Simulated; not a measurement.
## MgS (F-43m): H_i (4-fold void), q = +1

How does the lattice of MgS (F-43m) respond to H_i (4-fold void) at charge +1, and which states lie at the filling edge? The model is a cell of 54 host atoms with 1 H put in.

Main program and level: unnamed code; plane-wave PAW DFT, PBEsol; relaxation and single points of a defect supercell at fixed charge in a uniform background.

## (1) Set-up

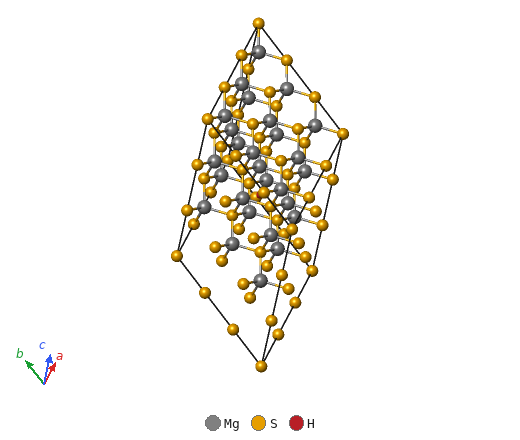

The starting structure, seen from a free direction (magnesium grey, sulfur orange, hydrogen red). Bonds to atoms that aren't drawn are left out. H lies hidden behind other atoms in this view. Some periodic images of atoms are drawn too.

The cell holds 55 atoms: 27 Mg, 27 S and 1 H. Its edges and angles: a = 11.989 Å, b = 11.989 Å, c = 11.989 Å, α = 60.0°, β = 60.0°, γ = 60.0°. It derives from MgS (space group F-43m). Nearest the centre at fractional (0.250, 0.250, 0.917): H55 at 0.00 Å, Mg25 at 2.45 Å, Mg19 at 2.45 Å, Mg7 at 2.45 Å, Mg29 at 2.45 Å, S20 at 2.83 Å, S8 at 2.83 Å, S2 at 2.83 Å. The cell carries charge +1.

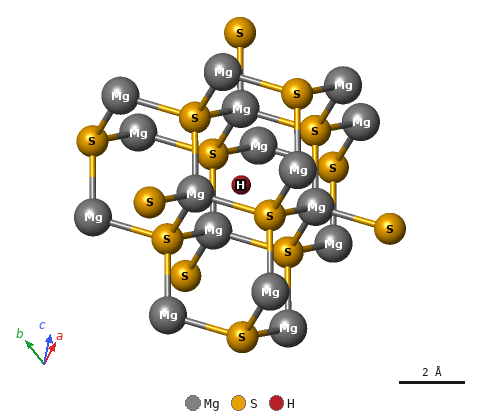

The atoms within 5 Å of the centre.

Structure file:

```xyz
55
Lattice="0.0000 8.4773 8.4773 8.4773 0.0000 8.4773 8.4773 8.4773 0.0000" Properties=species:S:1:pos:R:3 pbc="T T T"
Mg    0.0000    0.0000    0.0000
S     1.4129    1.4129    1.4129
Mg    2.8258    2.8258    0.0000
S     4.2386    4.2386    1.4129
Mg    5.6515    5.6515    0.0000
S     7.0644    7.0644    1.4129
Mg    2.8258    0.0000    2.8258
S     4.2386    1.4129    4.2386
Mg    5.6515    2.8258    2.8258
S     7.0644    4.2386    4.2386
Mg    8.4773    5.6515    2.8258
S     9.8902    7.0644    4.2386
Mg    5.6515    0.0000    5.6515
S     7.0644    1.4129    7.0644
Mg    8.4773    2.8258    5.6515
S     9.8902    4.2386    7.0644
Mg   11.3031    5.6515    5.6515
S    12.7159    7.0644    7.0644
Mg    0.0000    2.8258    2.8258
S     1.4129    4.2386    4.2386
Mg    2.8258    5.6515    2.8258
S     4.2386    7.0644    4.2386
Mg    5.6515    8.4773    2.8258
S     7.0644    9.8902    4.2386
Mg    2.8258    2.8258    5.6515
S     4.2386    4.2386    7.0644
Mg    5.6515    5.6515    5.6515
S     7.0644    7.0644    7.0644
Mg    8.4773    8.4773    5.6515
S     9.8902    9.8902    7.0644
Mg    5.6515    2.8258    8.4773
S     7.0644    4.2386    9.8902
Mg    8.4773    5.6515    8.4773
S     9.8902    7.0644    9.8902
Mg   11.3031    8.4773    8.4773
S    12.7159    9.8902    9.8902
Mg    0.0000    5.6515    5.6515
S     1.4129    7.0644    7.0644
Mg    2.8258    8.4773    5.6515
S     4.2386    9.8902    7.0644
Mg    5.6515   11.3031    5.6515
S     7.0644   12.7159    7.0644
Mg    2.8258    5.6515    8.4773
S     4.2386    7.0644    9.8902
Mg    5.6515    8.4773    8.4773
S     7.0644    9.8902    9.8902
Mg    8.4773   11.3031    8.4773
S     9.8902   12.7159    9.8902
Mg    5.6515    5.6515   11.3031
S     7.0644    7.0644   12.7159
Mg    8.4773    8.4773   11.3031
S     9.8902    9.8902   12.7159
Mg   11.3031   11.3031   11.3031
S    12.7159   12.7159   12.7159
H     9.8902    9.8902    4.2386
```

Known beforehand: the electronic dielectric constant, 4.14, and the static one, 6.69, from a response run on this crystal (DFPT, PBEsol) at that run's own cell.

The cell's shortest repeat is 12.0 Å.

## (2) Relaxation, PBEsol

Random displacements of about 0.03 Å break the site symmetry at the start, so that the relaxation can reach a distorted minimum if there is one. Forces are taken at the zone centre alone. The cell holds 1 electron fewer than the neutral one, with a uniform background that keeps it neutral on the whole.

File qp1.relax_smeared/input.yaml:

```yaml
crystal:
  lattice:
    - [0.0, 2.8257662, 2.8257662]
    - [2.8257662, 0.0, 2.8257662]
    - [2.8257662, 2.8257662, 0.0]
  atoms:
    - { symbol: Mg, position: [0.0, 0.0, 0.0] }
    - { symbol: S, position: [0.25, 0.25, 0.25] }
  supercell: [3, 3, 3]
  defects: [{ interstitial: { symbol: H, position: [0.25, 0.25, 0.916667] } }]
total_charge: 1
basis:
  ecutwfc: 340
  xc_grid: 2
hamiltonian:
  xc: pbesol
kpoints:
  mp_grid: { grid: [1, 1, 1] }
scf:
  occupations: { method: fermi_dirac, width: 0.01 }
  max_iter: 100
output:
  forces: true
  charged_corrections: { epsilon: 4.14, static_epsilon: 6.69 }
relax:
  f_tol: 0.01
  max_steps: 80
  random_displacement: { amplitude: 0.03, seed: 7 }
checkpoint:
  write: "../qp1.relax_smeared.run"
  compress: false
  write_wavefunctions: true
  write_every: 100000
```

The run is started by

```bash
> dft run input.yaml --threads 4 --pin off --max-ram 7536MiB --backend cpu --events-out ev --progress --plain --runs-dir out
```

Numbers of over 12 decimals in the logs are rounded to 6 here.

The program printed:

```text
[... repeated set-up lines and file paths are left out, and long positions are rounded to six places ...]
Warning: basis.ecutwfc = 340 eV is below the records' recommended 420 eV, and the density's cutoff is lower with it unless basis.ecutrho_ratio is high enough to keep the records' density cutoff: compare with a run at a higher cutoff
Engine: dft, x86_64-unknown-linux-gnu
Pseudopotentials: kind: paw
Pseudopotential: Mg, paw, valence charge 10, recommended cutoff 420 eV (normal), Mg.paw
Pseudopotential: S, paw, valence charge 6, recommended cutoff 420 eV (normal), S.paw
Pseudopotential: H, paw, valence charge 1, recommended cutoff 420 eV (normal), H.paw
Functional definition: PBEsol
  exchange = pbesol_x
  correlation = pbesol_c
Crystal: 55 atoms, lattice volume = 1218.435 Å³
Basis set: ecut = 340 eV, 17261 PW (Γ), exchange–correlation on 150×150×150 points (8 copies of the dense FFT grid, shifted against one another)
Bands: 271, of which v1, the nominal top of the filled ones, is band 216 counted from 1 (215 counted from 0)
Symmetry: 1 space group operations
k-points: 1
Non-local potential: Mg, projectors of the file, l = 0: 3, l = 1: 2, l = 2: 1
Non-local potential: S, projectors of the file, l = 0: 2, l = 1: 2, l = 2: 2
Non-local potential: H, projectors of the file, l = 0: 2, l = 1: 1
PAW form: soft (Blöchl's): semilocal exchange-correlation on the pseudo side does not see the compensation charge
PAW frozen core: Mg, regenerated for the run's functional, and the local potential with it (the file was generated under x = pbe(κ = 0.804, μ = 0.219515), c = pbe(β = 0.066725))
PAW frozen core: S, regenerated for the run's functional, and the local potential with it (the file was generated under x = pbe(κ = 0.804, μ = 0.219515), c = pbe(β = 0.066725))
PAW one-centre angular grid: Mg, 110 points (default); XC on 64 Gauss nodes
PAW one-centre angular grid: S, 110 points (default); XC on 64 Gauss nodes
PAW one-centre angular grid: H, 110 points (default); XC on 64 Gauss nodes
Initial density: superposition of atomic densities (neutral atoms scaled as one to the charged cell's electrons: chi_scale 0, normalization atom), corrected by the library's trained network
Initial wavefunctions: pseudopotential atomic-orbital guess
Functional: x = pbesol(κ = 0.804, μ = 0.123457), c = pbesol(β = 0.046)
SCF iter   1: F=—  HF=-75609.194748 eV  |F-HF|=—  |Δ(HF+E_count)|=         —  Δρ=1.40e-2  dr2=6.51e0  ethr=1.77e-3  ⟨swp⟩=6.0  Hψ=998  notcnv=0  defer=25
preconditioner: auto → Resta (q_TF=auto, 2.295 Å⁻¹)  ε∞=3.6  [insulator: Δε(μ)=1.687 eV  Ē_g=9.663 eV  σ=0.010 eV  W_gap=1.00  n_scr=258 (ndim 8)  ℏωp=15.6 eV  f_vac=0.018  D(μ)=0.00/eV (n_scr^D=0)  ε∞_Penn≈3.6]
SCF iter   2: F=—  HF=-75607.556448 eV  |F-HF|=—  |Δ(HF+E_count)|=    1.64e0  Δρ=4.87e-3  dr2=8.04e-1  ethr=1.51e-3  ⟨swp⟩=3.0  Hψ=402  notcnv=0  defer=47
SCF iter   3: F=—  HF=-75607.785628 eV  |F-HF|=—  |Δ(HF+E_count)|=   2.29e-1  Δρ=1.49e-2  dr2=7.32e0  ethr=1.86e-4  ⟨swp⟩=3.0  Hψ=405  notcnv=0  defer=48  recentre
SCF iter   4: F=—  HF=-75607.648314 eV  |F-HF|=—  |Δ(HF+E_count)|=   1.37e-1  Δρ=5.94e-3  dr2=1.29e0  ethr=1.86e-4  ⟨swp⟩=4.0  Hψ=408  notcnv=0  defer=47
SCF iter   5: F=—  HF=-75607.459672 eV  |F-HF|=—  |Δ(HF+E_count)|=   1.89e-1  Δρ=4.08e-3  dr2=6.52e-1  ethr=1.86e-4  ⟨swp⟩=3.0  Hψ=401  notcnv=0  defer=47
SCF iter   6: F=—  HF=-75607.390977 eV  |F-HF|=—  |Δ(HF+E_count)|=   6.87e-2  Δρ=3.38e-3  dr2=4.24e-1  ethr=1.51e-4  ⟨swp⟩=2.0  Hψ=225  notcnv=0  defer=47
SCF iter   7: F=—  HF=-75607.446444 eV  |F-HF|=—  |Δ(HF+E_count)|=   5.55e-2  Δρ=1.29e-2  dr2=5.95e0  ethr=9.81e-5  ⟨swp⟩=3.0  Hψ=405  notcnv=0  defer=48  recentre
SCF iter   8: F=—  HF=-75607.366951 eV  |F-HF|=—  |Δ(HF+E_count)|=   7.95e-2  Δρ=2.86e-3  dr2=2.94e-1  ethr=9.81e-5  ⟨swp⟩=2.0  Hψ=305  notcnv=0  defer=48
SCF iter   9: F=—  HF=-75607.352595 eV  |F-HF|=—  |Δ(HF+E_count)|=   1.44e-2  Δρ=2.48e-4  dr2=2.43e-3  ethr=6.81e-5  ⟨swp⟩=1.0  Hψ=312  notcnv=0  defer=48
SCF iter  10: F=—  HF=-75607.357953 eV  |F-HF|=—  |Δ(HF+E_count)|=   5.36e-3  Δρ=2.25e-3  dr2=1.77e-1  ethr=5.63e-7  ⟨swp⟩=2.0  Hψ=305  notcnv=0  defer=48
SCF iter  11: F=—  HF=-75607.352806 eV  |F-HF|=—  |Δ(HF+E_count)|=   5.15e-3  Δρ=5.21e-5  dr2=7.26e-5  ethr=5.63e-7  ⟨swp⟩=2.0  Hψ=305  notcnv=0  defer=48
SCF iter  12: F=—  HF=-75607.352839 eV  |F-HF|=—  |Δ(HF+E_count)|=   3.27e-5  Δρ=2.75e-4  dr2=2.70e-3  ethr=1.68e-8  ⟨swp⟩=2.0  Hψ=305  notcnv=0  defer=48
SCF iter  13: F=—  HF=-75607.352814 eV  |F-HF|=—  |Δ(HF+E_count)|=   2.42e-5  Δρ=1.93e-4  dr2=1.33e-3  ethr=1.68e-8  ⟨swp⟩=2.0  Hψ=305  notcnv=0  defer=48
SCF iter  14: F=—  HF=-75607.352799 eV  |F-HF|=—  |Δ(HF+E_count)|=   1.59e-5  Δρ=8.06e-5  dr2=2.32e-4  ethr=1.68e-8  ⟨swp⟩=2.0  Hψ=305  notcnv=0  defer=48
SCF iter  15: F=—  HF=-75607.352795 eV  |F-HF|=—  |Δ(HF+E_count)|=   3.03e-6  Δρ=3.11e-5  dr2=3.43e-5  ethr=1.68e-8  ⟨swp⟩=1.0  Hψ=223  notcnv=0  defer=48
SCF iter  16: F=—  HF=-75607.352795 eV  |F-HF|=—  |Δ(HF+E_count)|=   3.12e-7  Δρ=1.96e-5  dr2=1.37e-5  ethr=7.93e-9  ⟨swp⟩=1.0  Hψ=223  notcnv=0  defer=48
SCF iter  17: F=-75607.352795 eV  HF=-75607.352795 eV  |F-HF|=1.89e-7  |Δ(HF+E_count)|=   2.04e-7  Δρ=2.51e-6  dr2=2.24e-7  ethr=5.79e-10  ⟨swp⟩=2.0  Hψ=499  notcnv=0
SCF 1 converged in 17 iterations: F = -75607.352795 eV  dr2 = 2.24e-7
  greatest PAW one-centre occupation: 1.000 electrons in one spin orbital (limit 2), on the Mg atom at site 22 (counted from 0), in its partial waves of l = 0
relax step   1: F+E_penalty+E_count = -75607.35279477 eV  Δ(F+E_penalty+E_count) = +0.000e0 eV  max|allowed force component| = 4.126e-1 eV/Å  Δτ_max = 0.0000 Å  (17 SCF iters, dr2 threshold 2.50e-6 eV, accepted)
[... the SCF cycles and remarks between the steps are left out from here to the last step ...]
relax step   2: F+E_penalty+E_count = -75607.63100709 eV  Δ(F+E_penalty+E_count) = -2.782e-1 eV  max|allowed force component| = 4.728e-1 eV/Å  Δτ_max = 0.1577 Å  (11 SCF iters, dr2 threshold 1.06e-5 eV, accepted)
relax step   3: F+E_penalty+E_count = -75607.87146622 eV  Δ(F+E_penalty+E_count) = -2.405e-1 eV  max|allowed force component| = 9.733e-1 eV/Å  Δτ_max = 0.1951 Å  (6 SCF iters, dr2 threshold 1.40e-5 eV, accepted)
relax step   4: F+E_penalty+E_count = -75608.20105478 eV  Δ(F+E_penalty+E_count) = -3.296e-1 eV  max|allowed force component| = 1.600e0 eV/Å  Δτ_max = 0.1952 Å  (5 SCF iters, dr2 threshold 1.00e-4 eV, accepted)
relax step   5: F+E_penalty+E_count = -75608.50773595 eV  Δ(F+E_penalty+E_count) = -3.067e-1 eV  max|allowed force component| = 1.988e0 eV/Å  Δτ_max = 0.2000 Å  (5 SCF iters, dr2 threshold 1.00e-4 eV, accepted)
relax step   6: F+E_penalty+E_count = -75608.89130503 eV  Δ(F+E_penalty+E_count) = -3.836e-1 eV  max|allowed force component| = 2.310e0 eV/Å  Δτ_max = 0.2000 Å  (4 SCF iters, dr2 threshold 1.00e-4 eV, accepted)
relax step   7: F+E_penalty+E_count = -75609.70642773 eV  Δ(F+E_penalty+E_count) = -8.151e-1 eV  max|allowed force component| = 2.109e0 eV/Å  Δτ_max = 0.1949 Å  (4 SCF iters, dr2 threshold 1.00e-4 eV, accepted)
relax step   8: F+E_penalty+E_count = -75609.83094394 eV  Δ(F+E_penalty+E_count) = -1.245e-1 eV  max|allowed force component| = 4.197e0 eV/Å  Δτ_max = 0.1975 Å  (5 SCF iters, dr2 threshold 1.00e-4 eV, accepted)
relax step   9: F+E_penalty+E_count = -75610.18850829 eV  Δ(F+E_penalty+E_count) = -3.576e-1 eV  max|allowed force component| = 3.860e-1 eV/Å  Δτ_max = 0.1932 Å  (5 SCF iters, dr2 threshold 1.00e-4 eV, accepted)
relax step  10: F+E_penalty+E_count = -75610.23142279 eV  Δ(F+E_penalty+E_count) = -4.291e-2 eV  max|allowed force component| = 4.085e-1 eV/Å  Δτ_max = 0.2000 Å  (5 SCF iters, dr2 threshold 9.31e-6 eV, accepted)
relax step  11: F+E_penalty+E_count = -75610.26295833 eV  Δ(F+E_penalty+E_count) = -3.154e-2 eV  max|allowed force component| = 3.644e-1 eV/Å  Δτ_max = 0.1950 Å  (5 SCF iters, dr2 threshold 1.04e-5 eV, accepted)
relax step  12: F+E_penalty+E_count = -75610.29599798 eV  Δ(F+E_penalty+E_count) = -3.304e-2 eV  max|allowed force component| = 1.852e-1 eV/Å  Δτ_max = 0.2000 Å  (4 SCF iters, dr2 threshold 1.00e-4 eV, accepted)
relax step  13: F+E_penalty+E_count = -75610.32045624 eV  Δ(F+E_penalty+E_count) = -2.446e-2 eV  max|allowed force component| = 4.270e-2 eV/Å  Δτ_max = 0.2000 Å  (5 SCF iters, dr2 threshold 8.85e-6 eV, accepted)
relax step  14: F+E_penalty+E_count = -75610.33102160 eV  Δ(F+E_penalty+E_count) = -1.057e-2 eV  max|allowed force component| = 2.515e-2 eV/Å  Δτ_max = 0.1912 Å  (7 SCF iters, dr2 threshold 1.14e-7 eV, accepted)
relax step  15: F+E_penalty+E_count = -75610.32788976 eV  Δ(F+E_penalty+E_count) = +3.132e-3 eV  max|allowed force component| = 2.194e-1 eV/Å  Δτ_max = 0.1951 Å  (6 SCF iters, rejected (line search))
relax step  16: F+E_penalty+E_count = -75610.33252573 eV  Δ(F+E_penalty+E_count) = -1.504e-3 eV  max|allowed force component| = 8.423e-3 eV/Å  Δτ_max = 0.0756 Å  (6 SCF iters, accepted)
relax step  17: F+E_penalty+E_count = -75610.33247408 eV  Δ(F+E_penalty+E_count) = +5.164e-5 eV  max|allowed force component| = 3.307e-2 eV/Å  Δτ_max = 0.0665 Å  (6 SCF iters, rejected (line search))
relax step  18: F+E_penalty+E_count = -75610.33270298 eV  Δ(F+E_penalty+E_count) = -1.773e-4 eV  max|allowed force component| = 6.760e-3 eV/Å  Δτ_max = 0.0324 Å  (5 SCF iters, accepted)
relax step  19: F+E_penalty+E_count = -75610.33269954 eV  Δ(F+E_penalty+E_count) = +3.442e-6 eV  max|allowed force component| = 1.239e-2 eV/Å  Δτ_max = 0.0232 Å  (5 SCF iters, rejected (line search))
SCF iter   1: F=—  HF=-75610.332655 eV  |F-HF|=—  |Δ(HF+E_count)|=         —  Δρ=1.64e-4  dr2=1.66e-4  ethr=3.66e-7  ⟨swp⟩=6.0  Hψ=801  notcnv=0  defer=27
SCF iter   2: F=—  HF=-75610.332657 eV  |F-HF|=—  |Δ(HF+E_count)|=   1.61e-6  Δρ=8.77e-5  dr2=4.81e-5  ethr=3.83e-8  ⟨swp⟩=2.0  Hψ=340  notcnv=0  defer=28
SCF iter   3: F=—  HF=-75610.332761 eV  |F-HF|=—  |Δ(HF+E_count)|=   1.04e-4  Δρ=7.47e-6  dr2=9.24e-7  ethr=1.11e-8  ⟨swp⟩=2.0  Hψ=397  notcnv=0  defer=28
SCF iter   4: F=—  HF=-75610.332761 eV  |F-HF|=—  |Δ(HF+E_count)|=   2.05e-7  Δρ=2.56e-6  dr2=1.33e-7  ethr=2.31e-11  ⟨swp⟩=5.0  Hψ=924  notcnv=0
SCF iter   5: F=-75610.332761 eV  HF=-75610.332761 eV  |F-HF|=4.07e-10  |Δ(HF+E_count)|=   3.89e-8  Δρ=6.08e-7  dr2=8.39e-9  ethr=2.31e-11  ⟨swp⟩=4.0  Hψ=775  notcnv=0
SCF 20 converged in 5 iterations: F = -75610.332761 eV  dr2 = 8.39e-9
relax step  20: F+E_penalty+E_count = -75610.33276079 eV  Δ(F+E_penalty+E_count) = -5.781e-5 eV  max|allowed force component| = 2.358e-3 eV/Å  Δτ_max = 0.0113 Å  (5 SCF iters, accepted)
NSCF: frozen V_eff on 1 k-points
the band table was solved once a step of the walk had ended and its energy, with any forces and stress, was formed, with the checks that follow a solve (1113 applications of the Hamiltonian). They found nothing against the state; [...]
SCF converged after 5 iterations
Free energy (F): -75610.332761 eV
Harris-Foulkes:  -75610.332761 eV  (|F-HF|=4.07e-10)
Internal energy: -75610.332761 eV  (E = F + TS)
E sigma→0 (E₀):  -75610.332761 eV
Fermi energy:    4.813189 eV
--- Per-component energies (eV) ---
  E_band       = -9936.505999
  E_kinetic    = 4984.147010
  E_local      = -50880.169896  (includes V_loc(G=0)·N_el)
  E_nonlocal   = 3357.719106
  E_hartree    = 18427.344456
  E_xc         = -3395.445403
  E_vxc        = -3397.047396  (∫ρ·V_xc dr)
  E_paw        = -23366.945701  (= ΣΔE_a)
  E_vpaw       = -855.840818  (= ΣTr[D̂ρ^β])
  E_aug_tail   = -0.001771  (compensation charges beyond the density's cutoff)
  E_ewald      = -24740.242475
  E_core_change = 3.261912  (= ΣΔE_core)
  E_smearing   = -0.000000  (= −TS)
  E_closure    = -0.000000  (closes the sum)
  E_deformation_potential = 10.557443  (in the stress; not in F)
  Σ components = -75610.332761   (vs F -75610.332761, Δ=0.00e0)
--- Forces (eV/Å), atoms counted from 1 ---
  atom   1  Mg     0.00040580    -0.00009006    -0.00159245
  atom   2  S      0.00023722     0.00029725    -0.00069842
  [... 4 atoms left out ...]
  atom   7  Mg     0.00207906     0.00019303    -0.00064005
  atom   8  S     -0.00124122    -0.00040172    -0.00008541
  [... 10 atoms left out ...]
  atom  19  Mg     0.00036484     0.00160289    -0.00005827
  atom  20  S      0.00004192    -0.00082567     0.00077578
  [... 3 atoms left out ...]
  atom  24  S      0.00106513    -0.00108830    -0.00157471
  atom  25  Mg     0.00086311     0.00070812     0.00021105
  [... 3 atoms left out ...]
  atom  29  Mg     0.00006533     0.00038942     0.00171034
  atom  30  S     -0.00051330    -0.00012311    -0.00102343
  [... 24 atoms left out ...]
  atom  55  H     -0.00235765     0.00176231     0.00230658
  max |Σ_I F_I| component: 5.86e-6 eV/Å
--- Charged-cell corrections in eV (Makov–Payne, q = +1.000 e, ε = 6.690) ---
  F (periodic)     = -75610.332761  (uncorrected; the corrections below are reported, never added to it)
  E_corr1          = +0.291028  (monopole, q²α_M/2εL)
  F Makov-Payne    = -75610.041733  (F + E_corr1; no measured alignment; for a localised charge, not one spread in a band: unchecked)
  no potential alignment in this run, which stands beside a crystal: run the host's input off dft write-host-input, and read the two finished runs by dft place-levels (neither reads a slab, a wire or a sheet, whose cell leaves a vacuum)
--- Band table (eV) ---
  k-point 0: bands = ["-70.8991", "-70.4499", "-70.4498", "-70.4495", [... 263 left out ...] "10.9500", "10.9833", "10.9833", "10.9932"]
--- Relaxed structure (20 steps of the walk, 17 accepted, 0 SCFs on fresh bases) ---
  F+E_penalty+E_count = -75610.33276079 eV   max|allowed force component| = 2.358e-3 eV/Å
  atoms:
    - { symbol: Mg, position: [-0.001104, -9.753357956096e-5, 0.003575] }
    - { symbol: S, position: [0.082451, 0.086315, 0.084498] }
    [... 4 atoms left out ...]
    - { symbol: Mg, position: [-0.001102, 0.337202, 0.003570] }
    - { symbol: S, position: [0.083686, 0.418961, 0.085344] }
    [... 10 atoms left out ...]
    - { symbol: Mg, position: [0.329520, -0.005759, 0.021569] }
    - { symbol: S, position: [0.417722, 0.086266, 0.086245] }
    [... 3 atoms left out ...]
    - { symbol: S, position: [0.380725, 0.097496, 0.763866] }
    - { symbol: Mg, position: [0.332586, 0.336532, 0.002898] }
    [... 3 atoms left out ...]
    - { symbol: Mg, position: [0.329466, 0.355184, 0.660645] }
    - { symbol: S, position: [0.417706, 0.419867, 0.752641] }
    [... 24 atoms left out ...]
    - { symbol: H, position: [0.240763, 0.144035, 0.810705] }
```

Run time: 43 s. Hardware: 4 threads of Intel Xeon 6975P-C (Granite Rapids), shared host; peak memory 1.3 GiB; 2.5 min of CPU time.

(Continued in part 2 of 2.)

[Logs are printed without paths, hosts, clocks, repeated set-up lines and the standing remarks that a program may print on its own settings, such as how far it seeks lower states.]

[Hosts, paths, dates, database ids (printed as entryN), source tags and the programs' standing remarks are cut or masked in the printed files.]

[A defect's name tells the site on which it was built; relaxed atoms can leave that site.]

[For some hosts the program warned that the k-mesh of the response run may be too coarse for force constants and the static dielectric constant; such warnings are not shown here.]
